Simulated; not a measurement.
# Relaxation around Hf on the Al site in AlP

Hf on the Al site in AlP, a crystal with space group F4̄3m: neutral, in a supercell of 54 atoms whose total spin moment was set to 1 μB. The atoms were relaxed with r²SCAN.

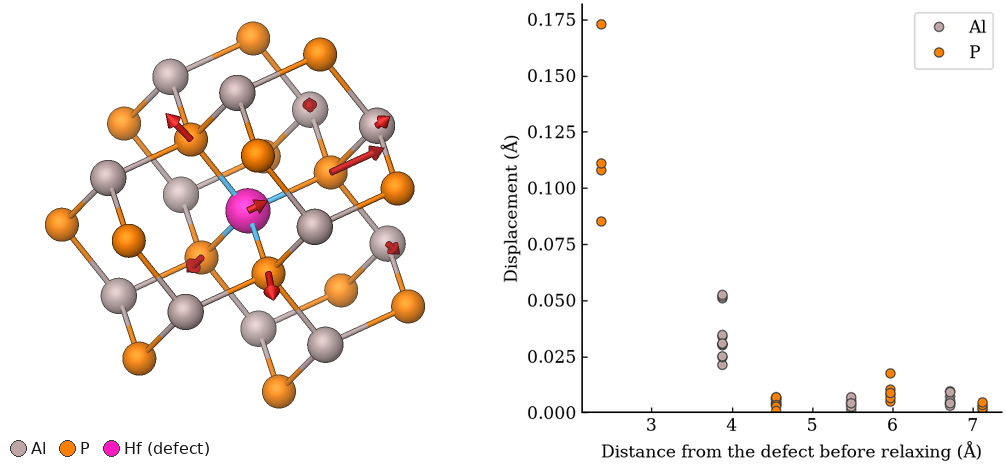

Left: the surroundings of the defect before relaxing, with arrows 9 times as long as the displacements. Right: how far each other atom moves.

The nearest neighbours of the Hf atom are four P. Their distance from it grows from 2.37 to 2.49 Å on average. The largest displacement of another atom is 0.17 Å; beyond 5.8 Å, half the shortest distance between a defect and its periodic image, no atom moves by more than 0.02 Å.

Run time: 11 min on 4 threads of Arm Neoverse V2, shared host (relaxation of atoms, r2SCAN, spin-polarised, HfAl26P27, 54 atoms, k-mesh 2×2×2, cutoff 500 eV).
